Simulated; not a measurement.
# V_O (site 1) (+1) in a 96-atom cell of ZrO2 (P2_1/c), part 2 of 2

Wanted: the geometry of V_O (site 1) at charge +1 in ZrO2 (P2_1/c), and the states that it brings. We take a cell of 96 host atoms with 1 O taken out.

Plane-wave PAW DFT, r2SCAN; relaxation and single points of a defect supercell at fixed charge in a uniform background.

So far: Set-up; Relaxing the atoms, r2SCAN.

### 2. Relaxing the atoms, r2SCAN (continued)

Level of this step: plane-wave PAW DFT, r2SCAN; relaxation of all atoms of a defect supercell at fixed charge in a uniform background; PAW set soft_1.

Step by step:

| step | energy less that of the first step (eV) | largest force component (eV/Å) |
| --- | --- | --- |
| 1 | 0.0000 | 2.7406 |
| 2 | -1.9458 | 1.9450 |
| 3 | -2.6548 | 0.1292 |
| 4 | -2.6646 | 0.0549 |
| 5 | -2.6650 | 0.0396 |
| 6 | -2.6654 | 0.0058 |

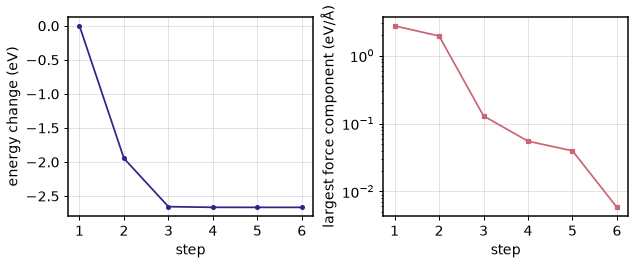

Energy and largest force along the relaxation.

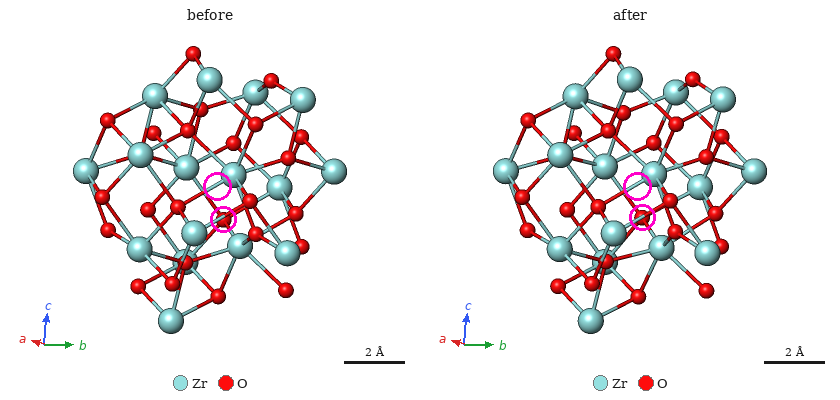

Before and after: the atoms that start within 5 Å of the centre. O10, which moves most, is ringed if it is among them. A ring with no atom in it marks the empty centre.

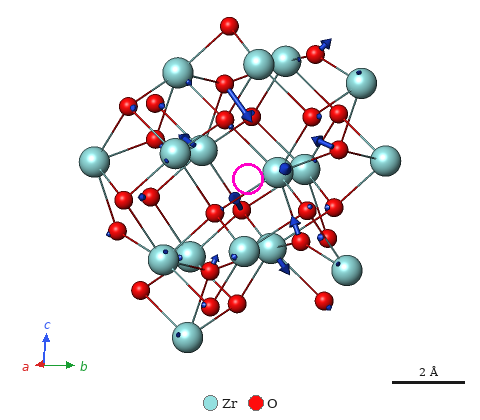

Displacements in the relaxation from the typed sites near the centre, exaggerated, the mean shift taken out; the longest in the cell stands for 0.18 Å. A ring marks the centre wherever it is empty.

The atoms that moved most (Å, from the sites as typed, ahead of the random displacement, the mean shift of all atoms taken out):

| atom | dx | dy | dz | length |
| --- | --- | --- | --- | --- |
| O10 | 0.175 | -0.007 | 0.055 | 0.183 |
| O23 | 0.055 | 0.109 | -0.124 | 0.174 |
| O89 | -0.041 | -0.096 | 0.033 | 0.109 |
| Zr14 | -0.063 | -0.076 | 0.037 | 0.106 |
| Zr87 | 0.086 | 0.040 | 0.017 | 0.096 |
| O65 | 0.006 | 0.062 | -0.060 | 0.087 |
| O76 | -0.014 | -0.033 | 0.075 | 0.083 |
| Zr1 | -0.013 | 0.048 | -0.063 | 0.081 |

The largest force component ends at 0.0058 eV/Å, within the tolerance of 0.02 eV/Å. The energy fell by 2.67 eV, counted from the randomly displaced start.

The atoms nearest to the centre after the run:

| atom | distance (Å) |
| --- | --- |
| Zr14 | 2.161 |
| Zr87 | 2.163 |
| Zr1 | 2.234 |
| O10 | 2.370 |
| O76 | 2.508 |
| O23 | 2.652 |
| O11 | 2.755 |
| O89 | 2.768 |
| O65 | 2.772 |

### 3. Levels and charges at this geometry

Defect states can disperse in a cell of this size, so the energy is taken again at a 2×2×2 shifted mesh, on the relaxed structure. This run also reports how far each state near the gap is spread, and the spin density at the nuclei.

The sampling is now a 2×2×2 shifted mesh.

qp1_M1.point/input.yaml reads:

```yaml
crystal:
  checkpoint: "../qp1_M1.relax.run"
  host: checkpoint
total_charge: 1
basis:
  ecutwfc: 500
  xc_grid: 2
hamiltonian:
  xc: r2scan
  pseudopotentials: { kind: paw, paw: { folder: soft_1 } }
kpoints:
  mp_grid: { grid: [2, 2, 2], shift: [0.5, 0.5, 0.5] }
magnetization:
  spin_polarized: true
  initial_magnetization: 1
  spin_locking: { lock_magnetization: hard }
scf:
  occupations: { method: fermi_dirac, width: 0.01 }
  max_iter: 60
output:
  forces: true
  eigenvalues: true
  charged_corrections:
    epsilon: [[5.41, 0.0, 0.17], [0.0, 5.46, 0.0], [0.17, 0.0, 5.06]]
    static_epsilon: [[24.57, 0.0, 1.56], [0.0, 22.75, 0.0], [1.56, 0.0, 17.9]]
    defect_position: [0.465398, 0.416844, 0.577988]
  eigenstates: { localisation: true }
  populations: true
  efg: {}
checkpoint:
  read: "../qp1_M1.relax.run"
  write: "../qp1_M1.point.run"
  compress: false
  write_wavefunctions: false
  write_every: 100000
```

Started as:

```console
> dft run input.yaml --threads 8 --pin off --max-ram 15073MiB --backend cpu --events-out ev --progress --plain --runs-dir out
```

Numbers of over 12 decimals in the logs are rounded to 6 here.

Output:

```text
[...]
crystal.checkpoint: the structure is that of <dir>, a `relax` run, at its step 6: its result, under r2scan at a charge of 1 e; 95 atoms read, 0 with a starting moment; crystal.structure_sha256 for this input is
Zr: output.efg is read without spin–orbit coupling, which moves field gradients at and beside such atoms by some per cent and up to a factor of two; PAW files take it under magnetization.noncollinear and magnetization.spin_orbit
[...]
Crystal: 95 atoms, lattice volume = 1132.759 Å³
Basis set: ecut = 500 eV, 28759 PW (Γ), exchange–correlation on 160×160×160 points (8 copies of the dense FFT grid, shifted against one another)
Bands: 476, of which v1, the nominal top of the filled ones, is band 381 counted from 1 (380 counted from 0)
Symmetry: 1 space group operations
[...]
k-points: 4 of 8 (time reversal used)
[...]
Stability of the state it starts from, as read at its close in the collinear treatment: not read, because the mixer in use, unlike msr1, does not test its closes by its own steps (another_mixer); its run was given moments
Starting moments: Σ|m| = 1 μB on 95 of 95 sites; this step starts from the density that it was given
[...]
SCF iter   5: F=-170265.170564 eV  HF=-170265.170564 eV  |F-HF|=7.57e-10  |Δ(HF+E_count)|=   4.14e-8  Δρ=1.24e-6 (↑1.24e-6 ↓1.19e-6)  dr2=5.49e-8  dr2_τ=6.81e-10  dr2_m=4.12e-10  M=1.000 μB ∫|m|=1.049 μB  ethr=1.31e-11  ⟨swp⟩=5.6  Hψ=11478  notcnv=0
SCF 1 converged in 5 iterations: F = -170265.170564 eV  dr2 = 5.49e-8
[...]
this state was not tested for a lower state beside it, because the mixer in use, unlike msr1, does not test its closes by its own steps (another_mixer; see scf.mixing.algorithm and scf.lower_state_search)
SCF converged after 5 iterations
Magnetization: 1.0000 μB (381.0000 up, 380.0000 down)
Absolute magnetization: 1.0558 μB (∫|ρ↑−ρ↓|, with the PAW one-centre terms)
[...]
Per-site moments (μB) at R_I (Å): [(0.058714, 0.844658), (0.000950395, 0.846759), (0.00190136, 0.847364), [... 92 left out ...]
Free energy (F): -170265.170564 eV
[...]
Internal energy: -170265.170564 eV  (E = F + TS)
E sigma→0 (E₀):  -170265.170564 eV
Fermi energy:    13.176710 (↑ 13.349529, ↓ 11.866235) eV
[...]
--- Forces (eV/Å), atoms counted from 1 ---
  atom   1  Zr     0.00301322    -0.00358062     0.00194504
  atom   2  Zr    -0.00397732     0.00150448     0.01039456
  [... 7 atoms left out ...]
  atom  10  O     -0.00565965     0.00016893    -0.00272764
  atom  11  O     -0.00251353    -0.00330938    -0.00066543
  [... 2 atoms left out ...]
  atom  14  Zr    -0.00643540     0.00021748    -0.00481717
  [... 8 atoms left out ...]
  atom  23  O     -0.00269742    -0.00457665     0.00745551
  [... 18 atoms left out ...]
  atom  42  O     -0.00029402    -0.00280156     0.00216401
  [... 22 atoms left out ...]
  atom  65  O      0.00484056    -0.00018865    -0.00392850
  [... 10 atoms left out ...]
  atom  76  O      0.00393534     0.00170053    -0.00279721
  [... 10 atoms left out ...]
  atom  87  Zr     0.00356110     0.00454390     0.00035401
  [... 1 atom left out ...]
  atom  89  O     -0.00198971     0.00410282     0.00051726
  [... 6 atoms left out ...]
  max |Σ_I F_I| component: 1.98e-3 eV/Å
--- PAW observables at the nuclei: V_zz in 10²¹ V/m², potentials from the cell's mean, atoms counted from 1 ---
  atom   1  Zr V_zz =   +10.287926   η = 0.7733   by run symmetry: allowed
            electrostatic potential = -5924.639872 V   contact ρ = 508396.985672 e/Å³   contact ρ_s (e/Å³): all electrons +0.445521, valence +0.554440
  [... 16 lines on atoms farther from the defect left out ...]
  atom  10  O  V_zz =    +1.193559   η = 0.6848   by run symmetry: allowed
[...]
atom  11  O  V_zz =    -1.637276   η = 0.8290   by run symmetry: allowed
[...]
atom  14  Zr V_zz =   +14.680871   η = 0.4163   by run symmetry: allowed
[...]
atom  23  O  V_zz =    -1.267770   η = 0.6628   by run symmetry: allowed
[...]
atom  42  O  V_zz =    +1.218619   η = 0.2359   by run symmetry: allowed
[...]
atom  65  O  V_zz =    -1.157030   η = 0.4361   by run symmetry: allowed
[...]
atom  76  O  V_zz =    -1.950499   η = 0.9749   by run symmetry: allowed
[...]
atom  87  Zr V_zz =   +13.203096   η = 0.4897   by run symmetry: allowed
[...]
atom  89  O  V_zz =    +1.270163   η = 0.4892   by run symmetry: allowed
[...]
F Makov-Payne    = n/a  (the rows are of the electrons' constant alone; dft place-levels tells what screens the charge)
[...]
--- Band table (eV; the first three rows and the last of 8) ---
[...]
[... further k-points left out ...]
--- Löwdin populations: 95 sites ---
  site symbol       q [e]    m [muB]
     0     Zr     10.5612     0.2465
     1     Zr     10.4352     0.0026
  [... 7 atoms left out ...]
     9      O      6.7481     0.0092
    10      O      6.7066     0.0038
  [... 2 atoms left out ...]
    13     Zr     10.5290     0.2129
  [... 8 atoms left out ...]
    22      O      6.7063     0.0126
  [... 18 atoms left out ...]
    41      O      6.7500     0.0039
  [... 22 atoms left out ...]
    64      O      6.7070     0.0058
  [... 10 atoms left out ...]
    75      O      6.6975    -0.0009
  [... 10 atoms left out ...]
    86     Zr     10.5746     0.3067
  [... 1 atom left out ...]
    88      O      6.7030     0.0014
  [... 6 atoms left out ...]
  spilling = 0.004214 (of n_electrons = 761.000000)
```

The job ended after 6 min (8 threads of Arm Neoverse V1, shared host; peak memory 11 GiB; 46 min of CPU time).

Under r2SCAN at a 2×2×2 shifted mesh the largest force component on this structure is 0.01 eV/Å.

States next to the filling edge at the first k-point, on the run's own zero (eigenstates.tsv). The participation number counts the atoms that a state is spread over, of 95; bands count from 0.

| spin | band | energy (eV) | occupation | participation | largest share on | share |
| --- | --- | --- | --- | --- | --- | --- |
| down | 374 | 9.491 | 1.00 | 50.3 | O88 | 0.05 |
| down | 375 | 9.540 | 1.00 | 44.9 | O53 | 0.04 |
| down | 376 | 9.608 | 1.00 | 62.0 | O34 | 0.03 |
| down | 377 | 9.638 | 1.00 | 38.3 | O46 | 0.04 |
| down | 378 | 9.776 | 1.00 | 18.3 | O53 | 0.09 |
| down | 379 | 9.861 | 1.00 | 20.3 | O5 | 0.06 |
| down | 380 | 13.869 | 0.00 | 9.1 | Zr87 | 0.21 |
| down | 381 | 14.241 | 0.00 | 61.2 | Zr87 | 0.03 |
| down | 382 | 14.343 | 0.00 | 59.3 | Zr3 | 0.04 |
| down | 383 | 14.398 | 0.00 | 49.8 | Zr14 | 0.06 |
| down | 384 | 14.501 | 0.00 | 43.4 | Zr14 | 0.07 |
| up | 375 | 9.537 | 1.00 | 44.7 | O53 | 0.04 |
| up | 376 | 9.605 | 1.00 | 61.7 | O34 | 0.03 |
| up | 377 | 9.636 | 1.00 | 37.9 | O46 | 0.04 |
| up | 378 | 9.771 | 1.00 | 18.2 | O53 | 0.09 |
| up | 379 | 9.860 | 1.00 | 20.2 | O5 | 0.06 |
| up | 380 | 12.486 | 1.00 | 7.9 | Zr87 | 0.24 |
| up | 381 | 14.221 | 0.00 | 55.3 | Zr87 | 0.05 |
| up | 382 | 14.321 | 0.00 | 53.9 | Zr14 | 0.05 |
| up | 383 | 14.365 | 0.00 | 40.3 | Zr14 | 0.09 |
| up | 384 | 14.463 | 0.00 | 41.6 | Zr14 | 0.08 |
| up | 385 | 14.561 | 0.00 | 56.8 | Zr72 | 0.03 |

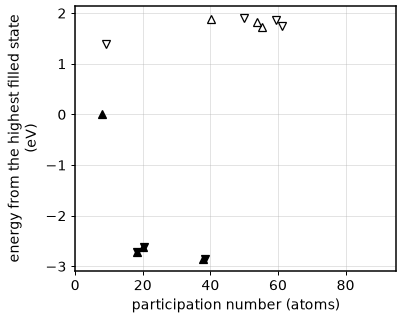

States next to the filling edge at the first k-point: energy against spread. Filled marks are occupied, open marks empty; triangles up and down are the spins.

Under r2SCAN at the first k-point of a 2×2×2 shifted mesh, the highest filled state is spin up, spread over 8 of 95 atoms, and the lowest empty one, 1.38 eV above it, is spin down, spread over 9 of 95 atoms.

Löwdin populations of the atoms near the centre, and their excess over far atoms of the same element, which can also hold differences between inequivalent host sites (the log counts sites from 0):

| atom | distance from the centre (Å) | electrons | excess |
| --- | --- | --- | --- |
| Zr14 | 2.16 | 10.529 | 0.093 |
| Zr87 | 2.16 | 10.575 | 0.139 |
| Zr1 | 2.23 | 10.561 | 0.125 |
| O10 | 2.37 | 6.748 | 0.028 |
| O76 | 2.51 | 6.697 | -0.022 |
| O23 | 2.65 | 6.706 | -0.013 |
| O11 | 2.75 | 6.707 | -0.013 |
| O89 | 2.77 | 6.703 | -0.017 |

The largest moments in the atoms' spheres: Zr87 0.07, Zr1 0.06, Zr14 0.04, O10 0.02, O23 0.02, O21 0.01 μB.

Contact couplings A = (2/3) μ0 ge μB gN μN ρs / (2S h), for each element's most abundant magnetic isotope:

| atom | isotope | distance from the centre (Å) | contact spin density (e/Å³) | A (MHz) |
| --- | --- | --- | --- | --- |
| Zr87 | 91Zr | 2.16 | 1.34 | -82.8 |
| Zr14 | 91Zr | 2.16 | 1.02 | -63.1 |
| Zr1 | 91Zr | 2.23 | 0.446 | -27.5 |
| O21 | 17O | 4.27 | 0.158 | -14.2 |
| O23 | 17O | 2.65 | 0.0982 | -8.8 |
| O10 | 17O | 2.37 | 0.0899 | -8.1 |
| Zr3 | 91Zr | 4.27 | 0.107 | -6.6 |
| O11 | 17O | 2.75 | 0.0718 | -6.4 |
| O32 | 17O | 4.22 | 0.0717 | -6.4 |
| Zr74 | 91Zr | 4.55 | 0.0999 | -6.2 |

From the caveats of place-levels on the r2SCAN run of this state at a 2×2×2 shifted mesh, each cut to its opening words:

- charge +1 (1 μB): flagged: stability check not made

### 4. What came out

* charge: +1
* total moment: 1.00 μB, locked in the input
* energy gained in the first finished relaxation of this state as set up: 2.67 eV, from the randomly displaced start
* largest displacement from the ideal sites: 0.18 Å
* atoms nearest to the centre: Zr 2.16, Zr 2.16, Zr 2.23, O 2.37, O 2.51, O 2.65 Å
* correction by place-levels, image charge and alignment (r2SCAN): 0.01 eV
* highest filled state at the first k-point: spin up, spread over 8 of 95 atoms
* lowest empty state at the first k-point: 1.38 eV above it, spin down, spread over 9 of 95 atoms
* largest contact hyperfine coupling: -83 MHz (91Zr, Zr87)

**Reading.** At charge +1 the cell relaxes by 2.67 eV from its start (a figure that depends in part on that start) in its first finished relaxation; after the last one (r2SCAN) atoms stand up to 0.18 Å from the ideal sites; at the first k-point the highest filled state is spread over 8 of 95 atoms and the lowest empty one lies 1.38 eV above it. place-levels (r2SCAN) holds charge +1 at 1 μB, and puts (+2/+1) at 2.87 eV and (+1/0) at 3.40 eV above the valence top, with a gap of 4.16 eV. The energy fell by 2.665 eV from the randomly displaced start; against the sites as typed, O10 ends farthest off, by 0.18 Å, once the mean shift is taken out. Against a neutral run at the same places, place-levels reads the difference in charge as narrow (1.39 Å where it is widest against the cell, wide from 1.81 Å); the carrier so read can be that of either run. Keep in mind: r2SCAN makes the gap too small and tends to spread out bound carriers.

[Logs are printed without paths, hosts, clocks, repeated set-up lines and the standing remarks that a program may print on its own settings, such as how far it seeks lower states.]

[Hosts, paths, dates, database ids (printed as entryN), source tags and the programs' standing remarks are cut or masked in the printed files.]

[A defect's name tells the site on which it was built; relaxed atoms can leave that site.]

[For some hosts the program warned that the k-mesh of the response run may be too coarse for force constants and the static dielectric constant; such warnings are not shown here.]
